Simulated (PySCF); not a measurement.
**SbH3 (stibine): wB97X-V/STO-3G**

What is the vertical ionisation energy of SbH3 (stibine) at wB97X-V/STO-3G? Input form: a Python script.

The results are computed with PySCF 2.14.0.

12 further runs of the same task are left out: 1 that didn't finish, 11 set aside as unsound or not needed.

### 1 The structure to begin with

The species is SbH3 (4 atoms), meant as a singlet with charge 0. As SMILES, `[SbH3]`. The coordinates come from a PBE0-D4/def2-TZVP relaxation.

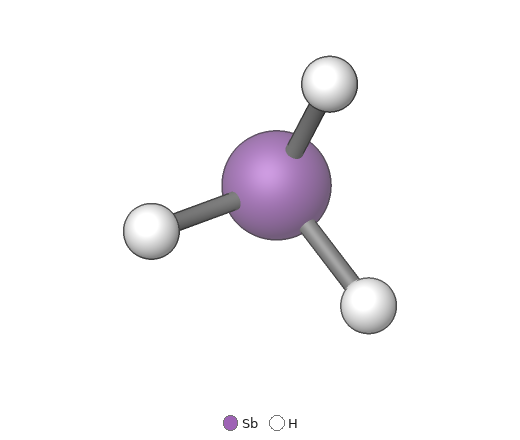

Viewed from a chosen angle; antimony purple, hydrogen white.

### 2 The energy at wB97X-V/STO-3G

The input, calc.py:

```python
from pyscf import gto, dft

mol = gto.M(
    atom='Sb 0.456300 -0.309800 -0.464500; H 0.843900 0.072200 1.153900; H -1.039100 -0.984400 0.008900; H -0.261000 1.221900 -0.698300',
    basis='sto-3g',
    verbose=4,
    charge=0,
    spin=0,
    max_memory=1860,
)

mf = dft.RKS(mol)
mf.xc = 'wb97x-v'
mf.grids.level = 5
mf.nlcgrids.level = 1
mf.conv_tol = 1e-10
mf.kernel()
if not mf.converged:
    mf = mf.newton().run(mf.mo_coeff, mf.mo_occ)

energy = mf.e_tot
print('E = %.10f Eh' % energy)
```

The run is started by

```console
$ OMP_NUM_THREADS=1 python calc.py
```

Output:

```text
PySCF version 2.14.0

[INPUT] num. atoms = 4
[INPUT] num. electrons = 54
[INPUT] charge = 0
[INPUT] spin (= nelec alpha-beta = 2S) = 0
[INPUT] symmetry False subgroup None
[INPUT] Mole.unit = angstrom
[INPUT] Symbol           X                Y                Z      unit          X                Y                Z       unit  Magmom
[INPUT]  1 Sb     0.456300000000  -0.309800000000  -0.464500000000 AA    0.862282030639  -0.585437153390  -0.877777784860 Bohr   0.0
[INPUT]  2 H      0.843900000000   0.072200000000   1.153900000000 AA    1.594739876520   0.136438226194   2.180554975136 Bohr   0.0
[INPUT]  3 H     -1.039100000000  -0.984400000000   0.008900000000 AA   -1.963614416036  -1.860246397022   0.016818562509 Bohr   0.0
[INPUT]  4 H     -0.261000000000   1.221900000000  -0.698300000000 AA   -0.493218518511   2.309056351606  -1.319595752784 Bohr   0.0

nuclear repulsion = 48.0679193862251
number of shells = 14
number of NR pGTOs = 90
number of NR cGTOs = 30
basis = sto-3g
ecp = {}

******** <class 'pyscf.dft.rks.RKS'> ********
method = RKS
initial guess = minao
damping factor = 0
level_shift factor = 0
DIIS = <class 'pyscf.scf.diis.CDIIS'>
diis_start_cycle = 1
diis_space = 8
diis_damp = 0
SCF conv_tol = 1e-10
SCF conv_tol_grad = None
SCF max_cycles = 50
direct_scf = True
direct_scf_tol = 1e-13
XC library pyscf.dft.libxc version 7.0.0
    S. Lehtola, C. Steigemann, M. J.T. Oliveira, and M. A.L. Marques.,  SoftwareX 7, 1–5 (2018)
XC functionals = wb97x-v
    N. Mardirossian and M. Head-Gordon.,  Phys. Chem. Chem. Phys. 16, 9904-9924 (2014)
radial grids:
    Treutler-Ahlrichs [JCP 102, 346 (1995); DOI:10.1063/1.469408] (M4) radial grids

becke partition: Becke, JCP 88, 2547 (1988); DOI:10.1063/1.454033
pruning grids: <function nwchem_prune>
grids dens level: 5
symmetrized grids: False
atomic radii adjust function: <function treutler_atomic_radii_adjust>
** Following is NLC and NLC Grids **
NLC functional = wb97x-v
radial grids:
    Treutler-Ahlrichs [JCP 102, 346 (1995); DOI:10.1063/1.469408] (M4) radial grids

becke partition: Becke, JCP 88, 2547 (1988); DOI:10.1063/1.454033
pruning grids: <function nwchem_prune>
grids dens level: 1
symmetrized grids: False
atomic radii adjust function: <function treutler_atomic_radii_adjust>
small_rho_cutoff = 0
Set gradient conv threshold to 1e-05
Initial guess from minao.
tot grids = 117624
tot grids = 15448
init E= -6236.52737798966
  HOMO = -0.543248965723997  LUMO = -0.118278321600514  gap/eV = 11.56404
cycle= 1 E= -6254.853023656  delta_E= -18.3  |g|= 0.357  |ddm|=  2.1
  HOMO = -0.19932345962297  LUMO = 0.274176365826972  gap/eV = 12.88459
cycle= 2 E= -6254.91129101671  delta_E= -0.0583  |g|= 0.0558  |ddm|= 0.848
  HOMO = -0.252740468419843  LUMO = 0.266628304719185  gap/eV = 14.13274
cycle= 3 E= -6254.91314332582  delta_E= -0.00185  |g|= 0.00417  |ddm|= 0.142
  HOMO = -0.251451477889991  LUMO = 0.267239268429567  gap/eV = 14.11429
cycle= 4 E= -6254.91315619978  delta_E= -1.29e-05  |g|= 0.000681  |ddm|= 0.0156
  HOMO = -0.251450621066678  LUMO = 0.267191033108942  gap/eV = 14.11296
cycle= 5 E= -6254.91315663783  delta_E= -4.38e-07  |g|= 4.37e-05  |ddm|= 0.00365
  HOMO = -0.251460578093807  LUMO = 0.267202484724009  gap/eV = 14.11354
cycle= 6 E= -6254.9131566394  delta_E= -1.56e-09  |g|= 3.47e-06  |ddm|= 0.000188
  HOMO = -0.251460401465958  LUMO = 0.267201706157396  gap/eV = 14.11351
cycle= 7 E= -6254.9131566394  delta_E= -5.46e-12  |g|= 1.43e-07  |ddm|= 1.04e-05
  HOMO = -0.251460412038807  LUMO = 0.267201734683358  gap/eV = 14.11352
Extra cycle  E= -6254.9131566394  delta_E= -9.09e-13  |g|= 2.71e-08  |ddm|= 2.88e-07
converged SCF energy = -6254.9131566394
E = -6254.9131566394 Eh
```

It took 9 s on 1 thread of Arm Neoverse V2, shared host; peak memory 0.23 GiB.

### 3 The doublet cation, same level

The input, run.py:

```python
from pyscf import gto, dft

mol = gto.M(
    atom='Sb 0.456300 -0.309800 -0.464500; H 0.843900 0.072200 1.153900; H -1.039100 -0.984400 0.008900; H -0.261000 1.221900 -0.698300',
    charge=1,
    verbose=3,
    spin=1,
    max_memory=1860,
    basis='sto-3g',
)

mf = dft.UKS(mol)
mf.xc = 'wb97x-v'
mf.grids.level = 5
mf.conv_tol = 1e-10
mf.nlcgrids.level = 1
mf.kernel()
if not mf.converged:
    mf = mf.newton().run(mf.mo_coeff, mf.mo_occ)

e_tot = mf.e_tot
print('E(%s) = %.9f' % ('WB97X-V', e_tot))
```

The run is started by

```console
$ OMP_NUM_THREADS=1 python run.py
```

Output:

```text
WARN: HOMO -0.543248965723995 >= LUMO -0.543248965724

converged SCF energy = -6254.63157568932  <S^2> = 0.75058942  2S+1 = 2.0005893
E(WB97X-V) = -6254.631575689
```

Wall time 12 s (1 thread of Arm Neoverse V2, shared host); peak memory 0.24 GiB.

### 4 Summary of results

At wB97X-V/STO-3G:

| quantity | value |
| --- | --- |
| singlet SbH3: total energy | -6254.91316 Eh |
| singlet SbH3: dipole moment | 0.95 D |
| singlet SbH3: HOMO energy | -6.84 eV |
| singlet SbH3: LUMO energy | 7.27 eV |
| singlet SbH3: HOMO–LUMO gap | 14.11 eV |
| doublet cation: total energy | -6254.63158 Eh |
| doublet cation: HOMO energy (highest over α and β) | -16.65 eV |
| doublet cation: LUMO energy (lowest over α and β) | -8.58 eV |
| doublet cation: ⟨S²⟩ | 0.751 |
| vertical ionisation energy (to the doublet cation) | 7.662 eV |

What this shows: The vertical ionisation energy comes to 7.66 eV (739 kJ/mol). The negative HOMO energy of the first species, 6.84 eV, lies 0.82 eV below that difference. In a minimal basis such a difference can be off by several eV, whatever the method. Mulliken charges (singlet SbH3) run from -0.11 on H2 to +0.32 on Sb1. Relativity is left out (singlet SbH3) although the molecule holds a heavy atom. Relativity is left out (doublet cation) although the molecule holds a heavy atom.
